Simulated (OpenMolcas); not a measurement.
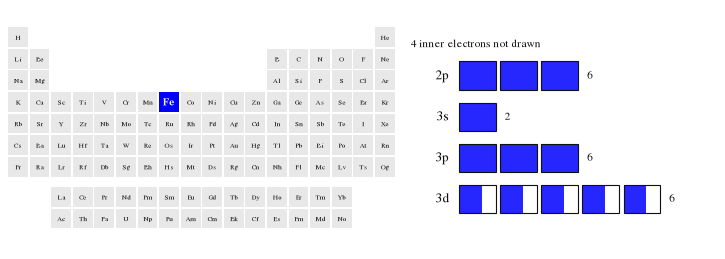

Left, the place of iron in the periodic table; right, the outer shells of the leading configuration of the lowest level: a box for each of the 2l + 1 orbitals, shaded by the share of the shell that is filled, with the electron count at the right.

# Multiconfigurational calculation: Fe²⁺ (part 1 of 2)

Fe²⁺, among 4 point charges of −2.5 e at 2.1 Å, square (D4h), whose field is part of the energies. Computed at this level: state-averaged CASSCF, active space 6 electrons in the shell 3d, basis ANO-RCC-VDZP, DKH2 scalar Hamiltonian, spin-orbit coupling by RASSI with atomic mean-field integrals (OpenMolcas).

Summary:

- outcome: converged
- energy of the lowest spin-free term: −1275.65201 hartree
- energy of the lowest spin-orbit level: −1275.65223 hartree
- largest spread among components of a term: 0.0 cm⁻¹
- hardware: 1 thread of Arm Neoverse V1, 24 GiB of memory available, shared host
- wall time: 26 s
- peak memory: 0.35 GiB

Remarks:

Without dynamic correlation the splittings between terms come out too large, often by 20 to 50 %. Limits: point charges lack covalency, field too small at true ligand charges; small active space favours high spin, ground spin may be wrong.

Input file:
```
&GATEWAY
Coord
1

Fe 0.0 0.0 0.0
Basis=ANO-RCC-VDZP
Group=XYZ
NoMove
AngMom=0.0 0.0 0.0
AMFI
XField
2 Angstrom 0
2.100000 0.000000 0.000000 -2.500000
0.000000 2.100000 0.000000 -2.500000
&SEWARD
&RASSCF
FileOrb=start.orb
Symmetry=1
Spin=5
nActEl=6 0 0
Inactive=3 6
Ras2=5 0
CIRoot=5 5 1
SDav=5
CIMx=300
Iter=120 100
PrWF=0.3
OrbListing=Nothing
MaxOrb=0
>>> COPY $Project.JobIph JOB001
&RASSCF
FileOrb=start.orb
Symmetry=1
Spin=3
nActEl=6 0 0
Inactive=3 6
Ras2=5 0
CIRoot=45 45 1
SDav=45
CIMx=300
Iter=120 100
PrWF=0.3
OrbListing=Nothing
MaxOrb=0
>>> COPY $Project.JobIph JOB002
&RASSCF
FileOrb=start.orb
Symmetry=1
Spin=1
nActEl=6 0 0
Inactive=3 6
Ras2=5 0
CIRoot=50 50 1
SDav=50
CIMx=300
Iter=120 100
PrWF=0.3
OrbListing=Nothing
MaxOrb=0
>>> COPY $Project.JobIph JOB003
&RASSI
NrOfJobIphs=3 5 45 50
1 2 3 4 5
1 2 3 4 5 6 7 8 9 10 11 12 13 14 15 16 17 18 19 20 21 22 23 24 25 26 27
28 29 30 31 32 33 34 35 36 37 38 39 40 41 42 43 44 45
1 2 3 4 5 6 7 8 9 10 11 12 13 14 15 16 17 18 19 20 21 22 23 24 25 26 27
28 29 30 31 32 33 34 35 36 37 38 39 40 41 42 43 44 45 46 47 48 49 50
IphNames
JOB001
JOB002
JOB003
EJob
SpinOrbit
DIPRint=1.0
SOCoupling=1000.0
Subsets=2
Property=9
'ANGMOM' 1 'ANGMOM' 2 'ANGMOM' 3 'MLTPL  1' 1 'MLTPL  1' 2 'MLTPL  1' 3
'AMFI' 1 'AMFI' 2 'AMFI' 3
SOProperty=3
'ANGMOM' 1 'ANGMOM' 2 'ANGMOM' 3
```

The file start.orb holds starting orbitals from an earlier step. A driver script formed the levels outside the program, from RASSI's spin-orbit matrix and the active-space energies, averaged over the components of each term or state.

Command:
```bash
OMP_NUM_THREADS=1 MOLCAS_MEM=1689 MOLCAS_PROJECT=a pymolcas a.inp > a.log  # once for each step of the input, in one work folder
```

Log (extracts):
```
--- SEWARD ---
Basis set label: FE.ANO-RCC...5S4P2D1F.

      Electronic valence basis set:
      ------------------
      Associated Effective Charge  26.000000 au
      Associated Actual Charge     26.000000 au
      Nuclear Model: Point charge

      Shell  nPrim  nBasis  Cartesian Spherical Contaminant
         s      21       5        X
         p      15       4        X
         d      10       2                 X
         f       6       1                 X
                  Relativistic Douglas-Kroll-Hess integrals:
                    - DKH order of Hamiltonian: 2
                    - DKH order of Properties : 0
                  Atomic mean-field integrals
--- RASSCF ---
Wave function specifications:
      -----------------------------

      Number of closed shell electrons          18
      Number of electrons in active shells       6
      Max number of holes in RAS1 space          0
      Max nr of electrons in RAS3 space          0
      Number of inactive orbitals                9
      Number of active orbitals                  5
      Number of secondary orbitals              20
      Spin quantum number                      2.0
      State symmetry                             1
Orbital specifications:
      -----------------------

      Symmetry species                           1   2
                                                ag  au
      Frozen orbitals                            0   0
      Inactive orbitals                          3   6
      Active orbitals                            5   0
      RAS1 orbitals                              0   0
      RAS2 orbitals                              5   0
      RAS3 orbitals                              0   0
      Secondary orbitals                         7  13
      Deleted orbitals                           0   0
      Number of basis functions                 15  19
      Number of CSFs                             5
      Number of root(s) required                 5
      Iter CI   SX   CI       RASSCF       Energy    max ROT     max BLB   max BLB  Level Ln srch  Step   QN
          iter iter root      energy       change     param      element    value   shift minimum  type update
 Nr of preliminary CI iterations:   1
      Total energies have been shifted. Add                -1000.00 au
        1   1    7    0  -275.51902105    0.00E+00  -1.02E-01*   8  15 1  2.46E-01*  0.40   0.00    SX    NO
        2   1    8    0  -275.57389095   -5.49E-02* -7.10E-02    6  12 2  1.36E-01*  0.54   0.00    SX    NO
        3   1    7    0  -275.58822090   -1.43E-02*  3.16E-02    4  10 2 -5.24E-02*  0.45   0.00    SX    NO
        4   1    7    0  -275.59250902   -4.29E-03* -2.91E-02    6   9 1 -2.49E-02*  0.49   0.00    SX    NO
        5   1    7    0  -275.59405381   -1.54E-03*  2.48E-02    4  10 2 -1.61E-02*  0.46   1.07    QN   YES
        6   1    7    0  -275.59486481   -8.11E-04*  2.29E-02    6  12 2 -9.55E-03*  0.46   1.97    LS   YES
        7   1    6    0  -275.59512131   -2.57E-04*  2.02E-03    6  12 2 -4.55E-03*  0.46   1.05    QN   YES
        8   1    6    0  -275.59514980   -2.85E-05*  2.62E-03    8  15 1 -1.13E-03*  0.46   1.44    QN   YES
        9   1    6    0  -275.59515723   -7.43E-06*  1.57E-03    6  10 1 -5.58E-04*  0.46   1.27    QN   YES
       10   1    5    0  -275.59515852   -1.29E-06*  1.02E-03    6  10 1 -2.50E-04*  0.46   1.48    QN   YES
       11   1    5    0  -275.59515891   -3.88E-07* -2.31E-04    8  15 1  1.51E-04*  0.46   1.27    QN   YES
       12   1    5    0  -275.59515896   -4.68E-08*  2.06E-05    6  12 2 -3.66E-05   0.46   1.18    QN   YES
       13   1    4    0  -275.59515896   -2.59E-09  -6.02E-06    6  12 2 -9.37E-06   0.46   1.10    QN   YES
      Convergence after 13 iterations
       14   1    4    0  -275.59515896   -6.73E-11  -6.02E-06    8  15 1 -1.62E-06   0.46   1.10    QN   YES
      Natural orbitals and occupation numbers for root  1
      sym 1:   1.000000   1.000000   2.000000   1.000000   1.000000
      Natural orbitals and occupation numbers for root  2
      sym 1:   1.000000   1.000000   1.000000   2.000000   1.000000
      Natural orbitals and occupation numbers for root  3
      sym 1:   1.000000   2.000000   1.000000   1.000000   1.000000
::    RASSCF root number  1 Total energy:  -1275.65201316
::    RASSCF root number  2 Total energy:  -1275.61277805
::    RASSCF root number  3 Total energy:  -1275.61277805
::    RASSCF root number  4 Total energy:  -1275.56142283
::    RASSCF root number  5 Total energy:  -1275.53680272
--- RASSCF ---
Wave function specifications:
      -----------------------------

      Number of closed shell electrons          18
      Number of electrons in active shells       6
      Max number of holes in RAS1 space          0
      Max nr of electrons in RAS3 space          0
      Number of inactive orbitals                9
      Number of active orbitals                  5
      Number of secondary orbitals              20
      Spin quantum number                      1.0
      State symmetry                             1
Orbital specifications:
      -----------------------

      Symmetry species                           1   2
                                                ag  au
      Frozen orbitals                            0   0
      Inactive orbitals                          3   6
      Active orbitals                            5   0
      RAS1 orbitals                              0   0
      RAS2 orbitals                              5   0
      RAS3 orbitals                              0   0
      Secondary orbitals                         7  13
      Deleted orbitals                           0   0
      Number of basis functions                 15  19
      Number of CSFs                            45
      Number of root(s) required                45
      Iter CI   SX   CI       RASSCF       Energy    max ROT     max BLB   max BLB  Level Ln srch  Step   QN
          iter iter root      energy       change     param      element    value   shift minimum  type update
 Nr of preliminary CI iterations:   1
      Total energies have been shifted. Add                -1000.00 au
        1   1    8    0  -275.44225062    0.00E+00  -1.03E-02    8  15 1 -2.26E-02*  0.45   0.00    SX    NO
        2   1    7    0  -275.44298219   -7.32E-04* -2.97E-03    4  12 2 -1.94E-02*  0.43   0.00    SX    NO
        3   1    8    0  -275.44311056   -1.28E-04* -2.31E-03    6  10 2  5.59E-03*  0.44   0.00    SX    NO
        4   1    7    0  -275.44314555   -3.50E-05*  1.18E-03    4  12 2 -4.78E-03*  0.43   0.00    SX    NO
        5   1    7    0  -275.44315688   -1.13E-05*  7.21E-04    5  11 2  2.18E-03*  0.43   0.68    QN   YES
        6   1    7    0  -275.44316195   -5.07E-06* -8.99E-04    6  10 1 -3.35E-04*  0.43   1.21    QN   YES
        7   1    6    0  -275.44316298   -1.03E-06* -8.19E-04    4  12 2 -2.09E-04*  0.43   1.91    LS   YES
        8   1    6    0  -275.44316329   -3.05E-07* -2.89E-04    4  12 2 -4.37E-04*  0.43   1.00    QN   YES
        9   1    5    0  -275.44316352   -2.33E-07* -1.21E-04    4  11 1  1.09E-04*  0.43   1.42    LS   YES
       10   1    5    0  -275.44316354   -2.21E-08* -1.33E-05    4  12 2  3.32E-05   0.43   1.00    QN   YES
       11   1    4    0  -275.44316354   -2.23E-09  -1.07E-05    6  13 1 -1.13E-05   0.43   1.67    QN   YES
      Convergence after 11 iterations
       12   1    4    0  -275.44316354   -5.73E-10  -1.07E-05    6  10 2 -3.61E-06   0.43   1.67    QN   YES
      Natural orbitals and occupation numbers for root  1
      sym 1:   0.998436   1.092353   1.879669   1.612557   0.416985
      Natural orbitals and occupation numbers for root  2
      sym 1:   0.998436   1.612557   1.879669   1.092353   0.416985
      Natural orbitals and occupation numbers for root  3
      sym 1:   1.794639   1.000629   1.978389   1.000629   0.225714
::    RASSCF root number  1 Total energy:  -1275.54542171
::    RASSCF root number  2 Total energy:  -1275.54542171
::    RASSCF root number  3 Total energy:  -1275.54525196
::    RASSCF root number  4 Total energy:  -1275.53719068
::    RASSCF root number  5 Total energy:  -1275.53320639
::    RASSCF root number  6 Total energy:  -1275.52914923
::    RASSCF root number  7 Total energy:  -1275.52914922
::    RASSCF root number  8 Total energy:  -1275.52190343
::    RASSCF root number  9 Total energy:  -1275.52070683
::    RASSCF root number 10 Total energy:  -1275.51836225
::    RASSCF root number 11 Total energy:  -1275.51566020
::    RASSCF root number 12 Total energy:  -1275.51566020
::    RASSCF root number 13 Total energy:  -1275.51225843
::    RASSCF root number 14 Total energy:  -1275.50768307
::    RASSCF root number 15 Total energy:  -1275.50463519
::    RASSCF root number 16 Total energy:  -1275.50463519
::    RASSCF root number 17 Total energy:  -1275.49678372
::    RASSCF root number 18 Total energy:  -1275.49678372
::    RASSCF root number 19 Total energy:  -1275.48698259
::    RASSCF root number 20 Total energy:  -1275.48015508
::    RASSCF root number 21 Total energy:  -1275.48015508
::    RASSCF root number 22 Total energy:  -1275.46733715
::    RASSCF root number 23 Total energy:  -1275.46733715
::    RASSCF root number 24 Total energy:  -1275.46363957
::    RASSCF root number 25 Total energy:  -1275.45551636
::    RASSCF root number 26 Total energy:  -1275.43987831
::    RASSCF root number 27 Total energy:  -1275.43987831
::    RASSCF root number 28 Total energy:  -1275.43942454
::    RASSCF root number 29 Total energy:  -1275.43512346
::    RASSCF root number 30 Total energy:  -1275.43495887
--- RASSCF ---
Wave function specifications:
      -----------------------------

      Number of closed shell electrons          18
      Number of electrons in active shells       6
      Max number of holes in RAS1 space          0
      Max nr of electrons in RAS3 space          0
      Number of inactive orbitals                9
      Number of active orbitals                  5
      Number of secondary orbitals              20
      Spin quantum number                      0.0
      State symmetry                             1
Orbital specifications:
      -----------------------

      Symmetry species                           1   2
                                                ag  au
      Frozen orbitals                            0   0
      Inactive orbitals                          3   6
      Active orbitals                            5   0
      RAS1 orbitals                              0   0
      RAS2 orbitals                              5   0
      RAS3 orbitals                              0   0
      Secondary orbitals                         7  13
      Deleted orbitals                           0   0
      Number of basis functions                 15  19
      Number of CSFs                            50
      Number of root(s) required                50
      Iter CI   SX   CI       RASSCF       Energy    max ROT     max BLB   max BLB  Level Ln srch  Step   QN
          iter iter root      energy       change     param      element    value   shift minimum  type update
 Nr of preliminary CI iterations:   1
      Total energies have been shifted. Add                -1000.00 au
        1   1    7    0  -275.36762379    0.00E+00   5.12E-03    8  15 1 -1.10E-02*  0.43   0.00    SX    NO
        2   1    7    0  -275.36780456   -1.81E-04* -2.07E-03    4  12 2 -9.93E-03*  0.42   0.00    SX    NO
        3   1    8    0  -275.36783838   -3.38E-05*  1.67E-03    4  12 2  3.07E-03*  0.42   0.00    SX    NO
        4   1    6    0  -275.36784837   -9.99E-06* -6.24E-04    4  12 2 -2.65E-03*  0.42   0.00    SX    NO
        5   1    7    0  -275.36785185   -3.48E-06*  5.18E-04    4  12 2  1.25E-03*  0.42   0.67    QN   YES
        6   1    6    0  -275.36785355   -1.70E-06* -6.17E-04    6  10 1 -2.40E-04*  0.42   1.18    QN   YES
        7   1    6    0  -275.36785385   -3.01E-07* -6.23E-04    6  10 1 -1.41E-04*  0.42   2.01    LS   YES
        8   1    6    0  -275.36785395   -1.02E-07*  1.98E-04    4  12 2 -2.41E-04*  0.42   1.00    QN   YES
        9   1    5    0  -275.36785402   -6.68E-08* -7.07E-05    4  12 2 -5.39E-05   0.42   1.37    QN   YES
       10   1    4    0  -275.36785402   -5.58E-09  -3.04E-06    6  13 1 -5.58E-06   0.42   1.02    QN   YES
      Convergence after 10 iterations
       11   1    4    0  -275.36785402   -6.41E-11  -3.04E-06    6  13 1 -2.42E-06   0.42   1.02    QN   YES
      Natural orbitals and occupation numbers for root  1
      sym 1:   1.362418   1.004050   1.986600   1.004050   0.642883
      Natural orbitals and occupation numbers for root  2
      sym 1:   1.004664   1.004664   1.991077   1.294785   0.704811
      Natural orbitals and occupation numbers for root  3
      sym 1:   0.849975   1.307234   1.800692   1.307234   0.734865
::    RASSCF root number  1 Total energy:  -1275.49976807
::    RASSCF root number  2 Total energy:  -1275.49938631
::    RASSCF root number  3 Total energy:  -1275.48380194
::    RASSCF root number  4 Total energy:  -1275.48354938
::    RASSCF root number  5 Total energy:  -1275.48354938
::    RASSCF root number  6 Total energy:  -1275.47370360
::    RASSCF root number  7 Total energy:  -1275.47188532
::    RASSCF root number  8 Total energy:  -1275.47188532
::    RASSCF root number  9 Total energy:  -1275.46907683
::    RASSCF root number 10 Total energy:  -1275.46500052
::    RASSCF root number 11 Total energy:  -1275.46500052
::    RASSCF root number 12 Total energy:  -1275.46457322
::    RASSCF root number 13 Total energy:  -1275.45696212
::    RASSCF root number 14 Total energy:  -1275.45457710
::    RASSCF root number 15 Total energy:  -1275.45457710
::    RASSCF root number 16 Total energy:  -1275.45157523
::    RASSCF root number 17 Total energy:  -1275.44721859
::    RASSCF root number 18 Total energy:  -1275.44476031
::    RASSCF root number 19 Total energy:  -1275.44125821
::    RASSCF root number 20 Total energy:  -1275.43131033
::    RASSCF root number 21 Total energy:  -1275.42660170
::    RASSCF root number 22 Total energy:  -1275.42546339
::    RASSCF root number 23 Total energy:  -1275.42546339
::    RASSCF root number 24 Total energy:  -1275.42151996
::    RASSCF root number 25 Total energy:  -1275.41235238
::    RASSCF root number 26 Total energy:  -1275.41235238
::    RASSCF root number 27 Total energy:  -1275.40494744
::    RASSCF root number 28 Total energy:  -1275.40035015
::    RASSCF root number 29 Total energy:  -1275.40035015
::    RASSCF root number 30 Total energy:  -1275.36837479
```

(Continued in part 2.)
